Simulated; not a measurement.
**LiSi (doublet): correlated methods under varied settings at distance Si1–Li2 = 5.388 Å**

What do other methods and options give for LiSi (doublet) at this geometry, and how long do they take?

Method: the settings change from run to run; program: unnamed code, Gaussian basis.

68 further runs of the same task are left out: 40 for a known fault of the program, 21 that didn't finish, 7 set aside as unsound or not needed. Runs told in other sessions of the task aren't counted.

### Step 1. What is computed

The geometry derives from a PBE0/def2-TZVP stationary point (not a proven minimum). One bond is set to the value named and the two fragments are kept rigid.

2 atoms, charge 0, spin multiplicity 2.

Atoms are counted from 1 here; the program's logs count them from 0.

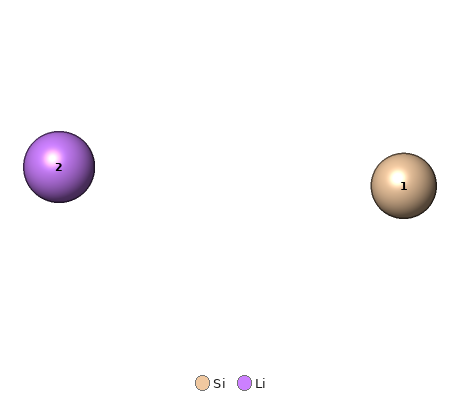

The structure; silicon light orange, lithium purple; atoms are numbered from 1 in the order of the file.

### Step 2. CCSD on ROHF/cc-pVTZ-DK

in.yaml reads:

```yaml
crystal:
  periodic: [false, false, false]
  atoms:
    - {symbol: Si, position_ang: [0.000000, 0.000000, 0.000000]}
    - {symbol: Li, position_ang: [0.000000, 0.000000, 5.388000]}
basis:
  gaussian: {orbitals: cc-pVTZ-DK}
magnetization: {spin_polarized: false, initial_magnetization: 1}
correlation: {method: ccsd, electrons: outside_noble_gas}
output: {forces: true}
```

Run with:

```sh
> dft run in.yaml --threads 1 --pin off --events-out ev --progress --plain --max-ram 2393MiB
```

Standard output, cut to the lines that bear on the results:

```text
Functional definition: HF
  name "HF"
  cite "Fock, Z. Phys. 61, 126 (1930) doi:10.1007/BF01340294"
  parent pbe
[...]
382 factors; integrals over basis functions are off by at most 5.2e-4 eV
[...]
mean field -8077.19446654 eV, -296.8314217264 hartree, gradient 3.8e-6 eV, S^2 0.750000; 11 other end points of the search recorded, 0 dependent functions left out
[...]
determinant -8077.19446654 eV, -296.8314217264 hartree, with singles and doubles -8079.91338248 eV, -296.9313400440 hartree
determinant -8077.18762770 eV, -296.8311704036 hartree, with singles and doubles -8079.91076074 eV, -296.9312436968 hartree
determinant -8076.72135152 eV, -296.8140350701 hartree, with singles and doubles -8080.36789137 eV, -296.9480429379 hartree
determinant -8075.48911459 eV, -296.7687511981 hartree, with singles and doubles -8078.30961759 eV, -296.8724027716 hartree
determinant -8075.44781077 eV, -296.7672333105 hartree, with singles and doubles -8078.04094213 eV, -296.8625291306 hartree
determinant -8075.33721420 eV, -296.7631689617 hartree, with singles and doubles -8078.11505574 eV, -296.8652527555 hartree
determinant -8075.29010697 eV, -296.7614378031 hartree, with singles and doubles -8078.04026104 eV, -296.8625041008 hartree
determinant -8075.23607707 eV, -296.7594522409 hartree, with singles and doubles -8077.90401474 eV, -296.8574971417 hartree
determinant -8077.19446654 eV, -296.8314217264 hartree, with singles and doubles -8079.93276550 eV, -296.9320523568 hartree
determinant -8077.18762770 eV, -296.8311704036 hartree, with singles and doubles -8079.93641972 eV, -296.9321866470 hartree
determinant -8076.72135152 eV, -296.8140350701 hartree, with singles and doubles -8080.32403464 eV, -296.9464312327 hartree
determinant -8077.19446654 eV, -296.8314217264 hartree, with singles and doubles -8079.93856695 eV, -296.9322655564 hartree
determinant -8077.18762770 eV, -296.8311704036 hartree, with singles and doubles -8079.94057155 eV, -296.9323392242 hartree
determinant -8076.72135152 eV, -296.8140350701 hartree, with singles and doubles -8080.86733192 eV, -296.9663970395 hartree
unrestricted determinant -8078.86330916 eV, -296.8927505614 hartree, S^2 1.7553
6 core orbitals not correlated: weight in the atoms' cores, before any rotation towards them, 1.000 or more for the frozen orbitals, at most 0.000 for the correlated occupied ones
reference -8076.72135152 eV, -296.8140350700 hartree; 3, 2 occupied and 55, 56 virtual orbitals, 382 factors
second order -2.69276151 eV of doubles, -0.07683595 eV of singles
cycle   1  -4.14597836 eV  change    2.0e-6 eV  update   2.2e-6
[...]
cycle   8  -4.14597514 eV  change    1.9e-7 eV  update   1.1e-7
WARN: these amplitudes may be one of several solutions (largest doubles amplitude 0.09, level shift 1.93 eV)
[...]
Total energy: -8080.86732666 eV, -296.9663968461 hartree
Relativity: scalar
Atom 0 at     0.000000     0.000000     0.000000 Å, force     0.000000     0.000000    -0.003491 eV/Å
Atom 1 at     0.000000     0.000000     5.388000 Å, force    -0.000000    -0.000000     0.003491 eV/Å
Dipole moment:    -0.000000     0.000000    -0.091293 e Å
```

Run time: 18 s. Hardware: 1 thread of Arm Neoverse V1, shared host; peak memory 0.27 GiB.

From the report: correlation -4.1460 eV; T1 0.401; largest double amplitude 0.09. The report flags that the cluster equations may have other roots.

### Step 3. BCCD(T) on ROHF/cc-pVDZ

in.yaml reads:

```yaml
crystal:
  periodic: [false, false, false]
  atoms:
    - {symbol: Si, position_ang: [0.000000, 0.000000, 0.000000]}
    - {symbol: Li, position_ang: [0.000000, 0.000000, 5.388000]}
basis:
  gaussian: {orbitals: cc-pVDZ}
magnetization: {spin_polarized: false, initial_magnetization: 1}
correlation: {method: bccd_t, electrons: outside_noble_gas, diis_vectors: 4}
scf: {lower_state_search: off}
```

Same command.

Standard output, cut to the lines that bear on the results:

```text
Functional definition: HF
  name "HF"
  cite "Fock, Z. Phys. 61, 126 (1930) doi:10.1007/BF01340294"
  parent pbe
[...]
315 factors; integrals over basis functions are off by at most 4.4e-4 eV
[...]
mean field -8060.10405804 eV, -296.2033607982 hartree, gradient 3.0e-6 eV, S^2 0.750000; 0 other end points of the search recorded, 0 dependent functions left out
6 core orbitals not correlated: weight in the atoms' cores, before any rotation towards them, 1.000 or more for the frozen orbitals, at most 0.000 for the correlated occupied ones
reference -8060.10405804 eV, -296.2033607982 hartree; 3, 2 occupied and 23, 24 virtual orbitals, 315 factors
second order -2.28254470 eV of doubles, -0.06897324 eV of singles
cycle   1  -2.64549692 eV  change   -7.1e-1 eV  update   1.5e-1
[...]
cycle  43  -3.91320831 eV  change    4.7e-8 eV  update   3.2e-6
perturbative correction -0.02964223 eV, -0.0010893319 hartree
WARN: these amplitudes may be one of several solutions (largest doubles amplitude 0.08, level shift 2.06 eV)
Total energy: -8064.04690858 eV, -296.3482578828 hartree
Checks for a lower state left out: stability, starts, cluster_reference, orbital_swaps, neighbouring_geometries, increment
```

Wall time 0.84 s (1 thread of Arm Neoverse V1, shared host).

From the report: correlation -3.9429 eV; largest double amplitude 0.08. The report flags that the cluster equations may have other roots.

### Step 4. BCCD(T) on UHF/aug-cc-pVDZ

in.yaml reads:

```yaml
crystal:
  periodic: [false, false, false]
  atoms:
    - {symbol: Si, position_ang: [0.000000, 0.000000, 0.000000]}
    - {symbol: Li, position_ang: [0.000000, 0.000000, 5.388000]}
basis:
  gaussian: {orbitals: aug-cc-pVDZ}
magnetization: {spin_polarized: true, initial_magnetization: 1}
correlation: {method: bccd_t, electrons: outside_noble_gas}
accuracy: high
output: {forces: true}
```

The command is unchanged.

Standard output, cut to the lines that bear on the results:

```text
Functional definition: HF
  name "HF"
  cite "Fock, Z. Phys. 61, 126 (1930) doi:10.1007/BF01340294"
  parent pbe
[...]
873 factors; integrals over basis functions are off by at most 3.7e-9 eV
[...]
mean field -8062.28587747 eV, -296.2835411835 hartree, gradient 5.4e-8 eV, S^2 1.754128; 21 other end points of the search recorded, 0 dependent functions left out
determinant -8062.28587747 eV, -296.2835411835 hartree, with singles and doubles -8064.10875427 eV, -296.3505306704 hartree
determinant -8062.28511892 eV, -296.2835133073 hartree, with singles and doubles -8064.10724350 eV, -296.3504751505 hartree
determinant -8061.96071532 eV, -296.2715916947 hartree, with singles and doubles -8063.75083889 eV, -296.3373775227 hartree
determinant -8061.96009184 eV, -296.2715687825 hartree, with singles and doubles -8063.74844272 eV, -296.3372894650 hartree
[...]
determinant -8061.94195048 eV, -296.2709020997 hartree, with singles and doubles -8063.73713218 eV, -296.3368738104 hartree
6 core orbitals not correlated: weight in the atoms' cores, before any rotation towards them, 1.000 or more for the frozen orbitals, at most 0.000 for the correlated occupied ones
reference -8062.28587747 eV, -296.2835411835 hartree; 3, 2 occupied and 41, 42 virtual orbitals, 873 factors
second order -1.28091076 eV of doubles, -0.00000000 eV of singles
cycle   1  -1.81768607 eV  change    1.4e-3 eV  update   1.1e-3
[...]
cycle  35  -1.81680250 eV  change   2.1e-10 eV  update  6.0e-10
perturbative correction -0.03850839 eV, -0.0014151573 hartree
[...]
Total energy: -8064.14118836 eV, -296.3517226012 hartree
Atom 0 at     0.000000     0.000000     0.000000 Å, force     0.000000    -0.000000     0.035817 eV/Å
Atom 1 at     0.000000     0.000000     5.388000 Å, force    -0.000000     0.000000    -0.035817 eV/Å
Dipole moment:     0.000000     0.000000     0.007155 e Å
```

Run time: 28 s. Hardware: 1 thread of Arm Neoverse V1, shared host; peak memory 0.33 GiB.

From the report: ⟨S²⟩ of the determinant 1.754 (pure doublet: 0.75); correlation -1.8553 eV; largest double amplitude 0.06. The determinant of BCCD(T) (⟨S²⟩ 1.75) is far from a pure spin state, so its energy mixes those of several spin states; that is harmless only where they are near-degenerate.

### Step 5. CCSD(T) on UHF/aug-cc-pVDZ

in.yaml reads:

```yaml
crystal:
  periodic: [false, false, false]
  atoms:
    - {symbol: Si, position_ang: [0.000000, 0.000000, 0.000000]}
    - {symbol: Li, position_ang: [0.000000, 0.000000, 5.388000]}
basis:
  gaussian: {orbitals: aug-cc-pVDZ, point_charges: [{charge: 1.00, position_ang: [4.969, 0.912, -0.516]}]}
magnetization: {spin_polarized: true, initial_magnetization: 1}
correlation: {method: ccsd_t, electrons: valence}
```

Launched as before.

Standard output, cut to the lines that bear on the results:

```text
Functional definition: HF
  name "HF"
  cite "Fock, Z. Phys. 61, 126 (1930) doi:10.1007/BF01340294"
  parent pbe
[...]
478 factors; integrals over basis functions are off by at most 4.8e-4 eV
[...]
mean field -8062.49739738 eV, -296.2913143966 hartree, gradient 3.8e-6 eV, S^2 1.764000; 46 other end points of the search recorded, 0 dependent functions left out
determinant -8062.49739738 eV, -296.2913143966 hartree, with singles and doubles -8064.33882342 eV, -296.3589855555 hartree
determinant -8062.46282367 eV, -296.2900438362 hartree, with singles and doubles -8064.29868672 eV, -296.3575105590 hartree
determinant -8062.26836064 eV, -296.2828974517 hartree, with singles and doubles -8064.11392495 eV, -296.3507206891 hartree
determinant -8062.19439968 eV, -296.2801794367 hartree, with singles and doubles -8064.02184603 eV, -296.3473368513 hartree
[...]
determinant -8062.10984620 eV, -296.2770721534 hartree, with singles and doubles -8063.91042991 eV, -296.3432423845 hartree
determinant -8061.39768064 eV, -296.2509005519 hartree, with no singles and doubles
determinant -8061.37409210 eV, -296.2500336892 hartree, with singles and doubles -8064.21866335 eV, -296.3545697542 hartree
determinant -8060.87080986 eV, -296.2315384079 hartree, with singles and doubles -8063.93172447 eV, -296.3440249450 hartree
5 core orbitals not correlated: weight in the atoms' cores, before any rotation towards them, 1.000 or more for the frozen orbitals, at most 0.000 for the correlated occupied ones
reference -8062.49739738 eV, -296.2913143966 hartree; 4, 3 occupied and 41, 42 virtual orbitals, 478 factors
second order -1.29455292 eV of doubles, -0.00000000 eV of singles
cycle   1  -1.83936170 eV  change   -6.6e-8 eV  update   5.6e-6
perturbative correction -0.04259496 eV, -0.0015653361 hartree
Total energy: -8064.37935405 eV, -296.3604750285 hartree
```

It took 44 s on 1 thread of Arm Neoverse V1, shared host.

From the report: ⟨S²⟩ of the determinant 1.764 (pure doublet: 0.75); correlation -1.8820 eV; T1 0.026; largest double amplitude 0.08. The determinant of CCSD(T) (⟨S²⟩ 1.76) is far from a pure spin state, so its energy mixes those of several spin states; high orders of coupled cluster remove much of that, low ones don't.

### Step 6. The runs in one table

Where basis and cores are those of an earlier FCI/aug-cc-pVDZ run (-8064.1669 eV), and the records show the same count of frozen orbitals and kind of state, the miss against it is given; a blank cell means that this couldn't be shown. † marks a result that the program doubts.

| level | correlated | functions | energy (eV) | from FCI (meV) | time |
| --- | --- | --- | --- | --- | --- |
| CCSD on ROHF/cc-pVTZ-DK † | outside noble gas | 64 | -8080.8673 |  | 18 s |
| BCCD(T) on ROHF/cc-pVDZ † | outside noble gas | 32 | -8064.0469 |  | 0.84 s |
| BCCD(T) on UHF/aug-cc-pVDZ | outside noble gas | 50 | -8064.1412 | 25.7 | 28 s |
| CCSD(T) on UHF/aug-cc-pVDZ (beside a point charge) | valence | 50 | -8064.3794 |  | 44 s |

### Step 7. What came out

| quantity | value |
| --- | --- |
| runs | 4 |
| quickest | BCCD(T) on ROHF/cc-pVDZ †, 0.84 s |
| slowest | CCSD(T) on UHF/aug-cc-pVDZ (beside a point charge), 44 s |

What this shows: Total energies in different bases, with other cores or another treatment of relativity can't be set against each other. CCSD(T) on UHF/aug-cc-pVDZ (beside a point charge) took 52 times as long as BCCD(T) on ROHF/cc-pVDZ †; the jobs differ in more than the method.
